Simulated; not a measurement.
# N_i (6-fold void) (0) in a 72-atom cell of GaN (P6_3mc), part 2 of 2

One charge state (0) of a self-interstitial in GaN (P6_3mc), run in a cell of 72 host atoms with 1 N put in.

Plane-wave PAW DFT, r2SCAN; relaxation and single points of a defect supercell.

So far: Starting point; Relaxing the atoms, r2SCAN.

## 2. Relaxing the atoms, r2SCAN (continued)

Level of this step: plane-wave PAW DFT, r2SCAN; relaxation of all atoms of a defect supercell; PAW set soft_1.

Step by step (22 of 27):

```csv
step,energy less that of the first step (eV),largest force component (eV/Å)
1,0.0000,4.8891
2,-2.5444,2.6195
3,-3.7673,2.0999
5,-4.9153,2.1868
6,-5.6045,1.3774
7,-6.0347,0.6923
8,-6.1489,0.4861
10,-6.2081,0.6801
11,-6.1311,1.5385
12,-6.2508,0.4530
13,-6.2459,0.3832
15,-6.2706,0.0226
16,-6.2709,0.0362
17,-6.2712,0.0437
18,-6.2718,0.0440
20,-6.2499,0.5541
21,-6.2733,0.0377
22,-6.2737,0.0296
23,-6.2733,0.0572
25,-6.2744,0.0234
26,-6.2733,0.0810
27,-6.2745,0.0098
```

Relaxation steps 11, 13, 20, 23, 26 were tried and not accepted.

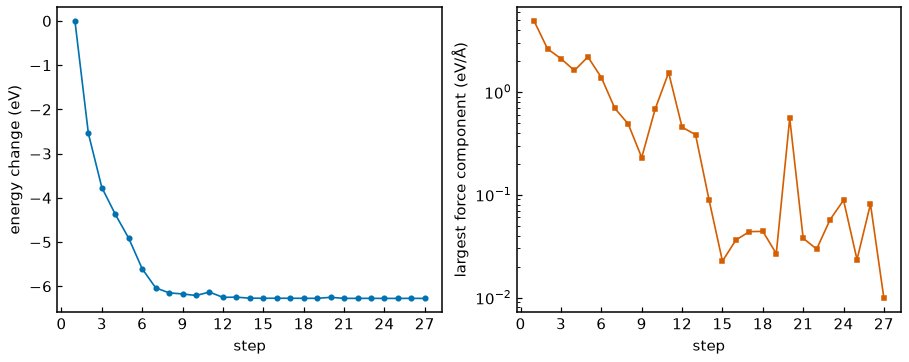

Energy and largest force along the relaxation.

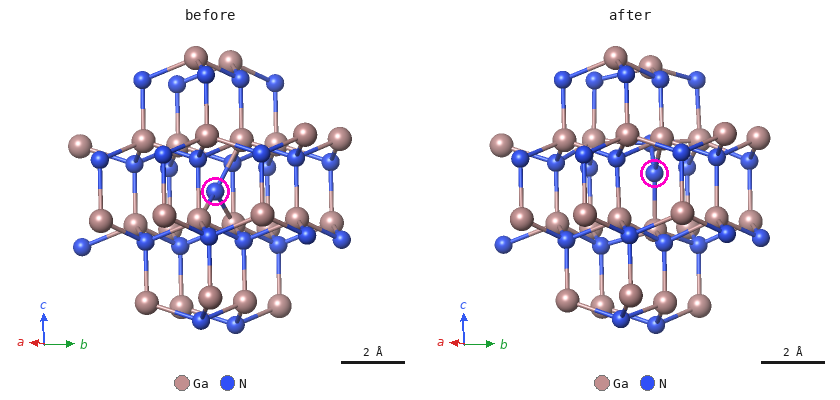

Before and after: the atoms that start within 5 Å of the centre. N73, which moves most, is ringed if it is among them.

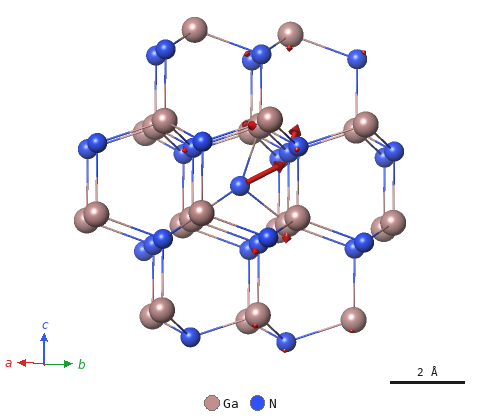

Displacements in the relaxation from the typed sites near the centre, scaled, the mean shift taken out; the longest in the cell stands for 1.27 Å.

The atoms that moved most (Å, from the sites as typed, ahead of the random displacement, the mean shift of all atoms taken out):

```csv
atom,dx,dy,dz,length
N73,-1.104,0.251,0.579,1.271
N43,-0.327,-0.166,0.610,0.711
Ga41,0.064,0.057,-0.262,0.275
Ga66,0.254,0.095,-0.011,0.272
Ga42,-0.210,0.043,0.099,0.236
Ga34,-0.029,-0.187,0.132,0.231
Ga45,0.005,-0.013,-0.178,0.178
N68,0.100,0.043,-0.132,0.171
```

The largest force component ends at 0.0098 eV/Å, within the tolerance of 0.02 eV/Å. The energy fell by 6.27 eV, counted from the randomly displaced start.

Neighbours of N73 at the end:

```csv
atom,distance (Å)
N43,1.356
Ga66,1.873
Ga41,1.874
Ga34,2.593
Ga42,2.658
N68,2.719
N51,2.847
N67,2.849
```

Among the atoms that came to bonding distance: N43–N73 1.36 Å (from 1.87).

## 3. Single point

Defect states can disperse in a cell of this size, so the energy is taken again at a 2×2×2 shifted mesh, on the relaxed structure. This run also reports how far each state near the gap is spread, and the spin density at the nuclei.

The sampling is now a 2×2×2 shifted mesh.

Input file q0_M1.point/input.yaml:

```yaml
crystal:
  checkpoint: "../q0_M1.relax.run"
  host: checkpoint
basis:
  ecutwfc: 500
  xc_grid: 2
hamiltonian:
  xc: r2scan
  pseudopotentials: { kind: paw, paw: { folder: soft_1 } }
kpoints:
  mp_grid: { grid: [2, 2, 2], shift: [0.5, 0.5, 0.5] }
magnetization:
  spin_polarized: true
  initial_magnetization: 1
  spin_locking: { lock_magnetization: hard }
scf:
  occupations: { method: fermi_dirac, width: 0.01 }
  max_iter: 60
output:
  forces: true
  eigenvalues: true
  charged_corrections:
    epsilon: [5.83, 5.83, 6.02]
    static_epsilon: [10.1, 10.1, 11.19]
    defect_position: [0.72109, 0.775513, 0.34375]
  eigenstates: { localisation: true }
  populations: true
  efg: {}
checkpoint:
  read: "../q0_M1.relax.run"
  write: "../q0_M1.point.run"
  compress: false
  write_wavefunctions: false
  write_every: 100000
```

On the command line:

```sh
$ dft run input.yaml --threads 6 --pin off --max-ram 37683MiB --backend cuda --events-out ev --progress --plain --runs-dir out
```

Numbers of over 12 decimals in the logs are rounded to 6 here.

Output:

```text
[...]
crystal.checkpoint: the structure is that of <dir>, a `relax` run, at its step 27: its result, under r2scan at a charge of 0 e; 73 atoms read, 0 with a starting moment; crystal.structure_sha256 for this input is
[...]
concurrent solve slots: 4 of 6 are kept, ahead of what memory takes: no pass of the eigensolver takes more rounds on 4
[...]
GPU FFT provider: cuFFT
GPU libraries: cuBLAS 13.8.2, cuFFT 12.4.0, cuSOLVER 12.3.4
Crystal: 73 atoms, lattice volume = 818.845 Å³
Basis set: ecut = 500 eV, 20899 PW (Γ), exchange–correlation on 144×144×160 points (8 copies of the dense FFT grid, shifted against one another)
Bands: 400, of which v1, the nominal top of the filled ones, is band 327 counted from 1 (326 counted from 0)
Symmetry: 1 space group operations
[...]
k-points: 4 of 8 (time reversal used)
[...]
Stability of the state it starts from, as read at its close in the collinear treatment: not read, because the mixer in use, unlike msr1, does not test its closes by its own steps (another_mixer); its run was given moments
Starting moments: Σ|m| = 1 μB on 73 of 73 sites; this step starts from the density that it was given
[...]
GPU buffer pool allocated for 414720 grid points (all kernels)
[...]
SCF iter  11: F=-150730.054981 eV  HF=-150730.054981 eV  |F-HF|=3.43e-9  |Δ(HF+E_count)|=   1.23e-8  Δρ=1.24e-6 (↑1.03e-6 ↓1.24e-6)  dr2=2.17e-8  dr2_τ=2.78e-10  dr2_m=6.03e-10  M=1.000 μB ∫|m|=1.139 μB  ethr=1.53e-11  ⟨swp⟩=3.1  Hψ=8457  notcnv=0
SCF 1 converged in 11 iterations: F = -150730.054981 eV  dr2 = 2.17e-8
[...]
this state was not tested for a lower state beside it, because the mixer in use, unlike msr1, does not test its closes by its own steps (another_mixer; see scf.mixing.algorithm and scf.lower_state_search)
SCF converged after 11 iterations
Magnetization: 1.0000 μB (327.0000 up, 326.0000 down)
Absolute magnetization: 1.1423 μB (∫|ρ↑−ρ↓|, with the PAW one-centre terms)
[...]
Per-site moments (μB) at R_I (Å): [(1.6432760461390634e-5, 0.801055), (0.0014705, 0.790428), (3.2602993913156974e-5, 0.801744), [... 70 left out ...]
Free energy (F): -150730.054981 eV
[...]
Internal energy: -150730.054981 eV  (E = F + TS)
E sigma→0 (E₀):  -150730.054981 eV
Fermi energy:    11.290054 (↑ 11.782574, ↓ 11.290054) eV
[...]
--- Forces (eV/Å), atoms counted from 1 ---
  atom   1  Ga    -0.01715119     0.01200176     0.00665068
  atom   2  Ga    -0.04625221     0.02430155    -0.03287594
  [... 30 atoms left out ...]
  atom  33  Ga    -0.00860361    -0.00778992     0.00270140
  [... 1 atom left out ...]
  atom  35  N      0.01204229     0.01739020    -0.00439957
  [... 5 atoms left out ...]
  atom  41  Ga     0.00065645    -0.09975875    -0.08136165
  [... 1 atom left out ...]
  atom  43  N      0.22827190    -0.13286896    -0.05650112
  [... 14 atoms left out ...]
  atom  58  Ga     0.02594817    -0.02717928     0.00435118
  [... 6 atoms left out ...]
  atom  65  Ga     0.00661564     0.00468174    -0.01017216
  atom  66  Ga     0.00513470     0.13255540     0.01969401
  atom  67  N     -0.03035278    -0.04618845    -0.02336404
  atom  68  N     -0.02364579     0.00199586    -0.01374414
  [... 4 atoms left out ...]
  atom  73  N     -0.10831445     0.05088204     0.19215089
  max |Σ_I F_I| component: 2.09e-3 eV/Å
--- PAW observables at the nuclei: V_zz in 10²¹ V/m², potentials from the cell's mean, atoms counted from 1 ---
  [... 64 lines on atoms farther from the defect left out ...]
  atom  33  Ga V_zz =    +1.158657   η = 0.3490   by run symmetry: allowed
            electrostatic potential = -4135.291817 V   contact ρ = 191344.635267 e/Å³   contact ρ_s (e/Å³): all electrons -0.010698, valence -0.010357
  [... 2 lines on atoms farther from the defect left out ...]
  atom  35  N  V_zz =    +0.657718   η = 0.2309   by run symmetry: allowed
[...]
atom  41  Ga V_zz =    +3.254012   η = 0.9493   by run symmetry: allowed
[...]
atom  43  N  V_zz =   -10.527393   η = 0.3794   by run symmetry: allowed
[...]
atom  58  Ga V_zz =    +0.823578   η = 0.5982   by run symmetry: allowed
[...]
atom  65  Ga V_zz =    +1.728389   η = 0.2267   by run symmetry: allowed
[...]
atom  66  Ga V_zz =    +7.125550   η = 0.1907   by run symmetry: allowed
[...]
atom  67  N  V_zz =    -2.035693   η = 0.2544   by run symmetry: allowed
[...]
atom  68  N  V_zz =    -1.877429   η = 0.5367   by run symmetry: allowed
[...]
atom  73  N  V_zz =    -6.413124   η = 0.4221   by run symmetry: allowed
[...]
--- Band table (eV; the first three rows and the last of 8) ---
[...]
[... further k-points left out ...]
--- Löwdin populations: 73 sites ---
  site symbol       q [e]    m [muB]
     0     Ga     12.1496     0.0000
     1     Ga     12.1581     0.0029
  [... 30 atoms left out ...]
    32     Ga     12.1433    -0.0001
  [... 1 atom left out ...]
    34      N      5.8122    -0.0027
  [... 5 atoms left out ...]
    40     Ga     12.1583    -0.0084
  [... 1 atom left out ...]
    42      N      5.5258     0.2170
  [... 14 atoms left out ...]
    57     Ga     12.1406     0.0000
  [... 6 atoms left out ...]
    64     Ga     12.1386     0.0002
    65     Ga     12.1283    -0.0148
    66      N      5.8238     0.0055
    67      N      5.8252     0.0006
  [... 4 atoms left out ...]
    72      N      5.3530     0.6361
  spilling = 0.001797 (of n_electrons = 653.000000)
```

It took 23 s on 1 × NVIDIA H100 80GB HBM3 with 6 threads of AMD EPYC 7R13 (Zen 3), shared host; peak memory 2.8 GiB.

In the SCF lines HF is the Harris–Foulkes energy and dr2 the Hartree energy of the density residual, in eV; the loop may stop once dr2 is under the threshold and the program's other checks hold. Hψ counts applications of the Hamiltonian.

Under r2SCAN at a 2×2×2 shifted mesh the largest force component on this structure is 0.23 eV/Å, so it isn't at rest in these settings.

From eigenstates.tsv, first k-point; energies on the run's zero. The participation number counts the atoms that a state is spread over, of 73; bands count from 0.

```csv
spin,band,energy (eV),occupation,participation,largest share on,share
down,320,8.907,1.00,42.1,N52,0.04
down,321,8.966,1.00,43.9,N23,0.04
down,322,8.980,1.00,44.1,N47,0.04
down,323,9.195,1.00,46.9,N4,0.03
down,324,9.231,1.00,46.1,N47,0.03
down,325,10.937,1.00,4.4,N43,0.42
down,326,11.804,0.00,3.7,N73,0.47
down,327,13.443,0.00,68.9,N3,0.02
down,328,14.195,0.00,61.1,N35,0.03
down,329,14.214,0.00,60.6,N47,0.03
down,330,14.454,0.00,64.7,Ga42,0.04
up,321,8.958,1.00,45.5,N23,0.04
up,322,8.964,1.00,44.8,N47,0.04
up,323,9.184,1.00,47.1,N4,0.03
up,324,9.220,1.00,45.4,N63,0.03
up,325,10.101,1.00,5.1,N73,0.37
up,326,10.741,1.00,4.2,N43,0.44
up,327,13.432,0.00,68.9,N3,0.02
up,328,14.184,0.00,59.8,N35,0.03
up,329,14.198,0.00,60.0,N47,0.03
up,330,14.441,0.00,64.1,Ga42,0.04
up,331,14.535,0.00,64.8,N60,0.02
```

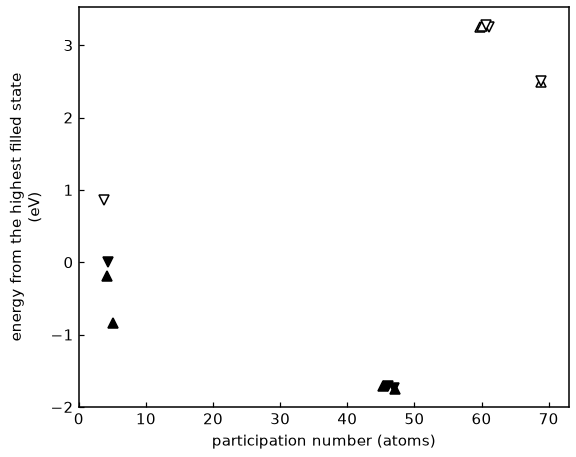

States next to the filling edge at the first k-point: energy against spread. Filled marks are occupied, open marks empty; triangles up and down are the spins.

Under r2SCAN at the first k-point of a 2×2×2 shifted mesh, the highest filled state is spin down, spread over 4 of 73 atoms, and the lowest empty one, 0.87 eV above it, is spin down, spread over 4 of 73 atoms.

Valence electrons by atom (Löwdin), nearest atoms first, with the excess over far atoms of the same element, which can also hold differences between inequivalent host sites (the log counts sites from 0):

```csv
atom,distance from the centre (Å),electrons,excess
N73,1.27,5.353,-0.469
Ga65,1.92,12.139,-0.008
Ga66,1.93,12.128,-0.018
N67,1.95,5.824,0.002
Ga41,1.97,12.158,0.012
N68,2.00,5.825,0.003
N43,2.50,5.526,-0.296
Ga33,2.89,12.143,-0.003
```

The largest moments in the atoms' spheres: N73 0.30, N43 0.11, N48 0.02, N51 0.02, N40 0.02, N11 0.02 μB.

Contact couplings A = (2/3) μ0 ge μB gN μN ρs / (2S h), for each element's most abundant magnetic isotope:

```csv
atom,isotope,distance from the centre (Å),contact spin density (e/Å³),A (MHz)
Ga34,69Ga,3.12,1.38,219.4
Ga42,69Ga,3.93,1.02,162.5
Ga41,69Ga,1.97,-0.504,-80.3
Ga66,69Ga,1.93,-0.431,-68.7
N73,14N,1.27,0.737,35.3
Ga2,69Ga,4.35,0.122,19.5
Ga45,69Ga,4.33,-0.0941,-15.0
N43,14N,2.50,0.206,9.9
Ga26,69Ga,4.84,-0.0490,-7.8
N51,14N,2.98,0.152,7.3
```

From the caveats of place-levels on the r2SCAN run of this state at a 2×2×2 shifted mesh, each cut to its opening words:

- charge 0 (1 μB): flagged: stability check not made

## 4. Outcome

```json
{
 "charge": "0",
 "total moment": "1.00 μB, locked in the input",
 "energy gained in the first finished relaxation of this state as set up": "6.27 eV, from the start as set up",
 "largest displacement from the places given at the start": "1.27 Å",
 "neighbours of N73": "N 1.36, Ga 1.87, Ga 1.87, Ga 2.59, Ga 2.66, N 2.72 Å",
 "highest filled state at the first k-point": "spin down, spread over 4 of 73 atoms",
 "lowest empty state at the first k-point": "0.87 eV above it, spin down, spread over 4 of 73 atoms"
}
```

What this shows: At charge 0 the cell relaxes by 6.27 eV from its start (a figure that depends in part on that start) in its first finished relaxation; after the last one (r2SCAN) atoms stand up to 1.27 Å from the places given at the start; at the first k-point the highest filled state is spread over 4 of 73 atoms and the lowest empty one lies 0.87 eV above it. place-levels (r2SCAN) holds charge 0 at 1 μB, and puts (+1/0) at 1.50 eV and (0/−1) at 2.10 eV above the valence top, with a gap of 2.35 eV. The energy fell by 6.275 eV from the randomly displaced start; against the sites as typed, N73 ends farthest off, by 1.27 Å, once the mean shift is taken out. N73 ends 1.27 Å from where it was put, so the defect's name tells the start alone. What this leaves open: r2SCAN makes the gap too small and tends to spread out bound carriers; force components of up to 0.23 eV/Å remain in a run at the final settings.

[Logs are printed without paths, hosts, clocks, repeated set-up lines and the standing remarks that a program may print on its own settings, such as how far it seeks lower states.]

[Hosts, paths, dates, database ids (printed as entryN), source tags and the programs' standing remarks are cut or masked in the printed files.]

[A defect's name tells the site on which it was built; relaxed atoms can leave that site.]

[For some hosts the program warned that the k-mesh of the response run may be too coarse for force constants and the static dielectric constant; such warnings are not shown here.]
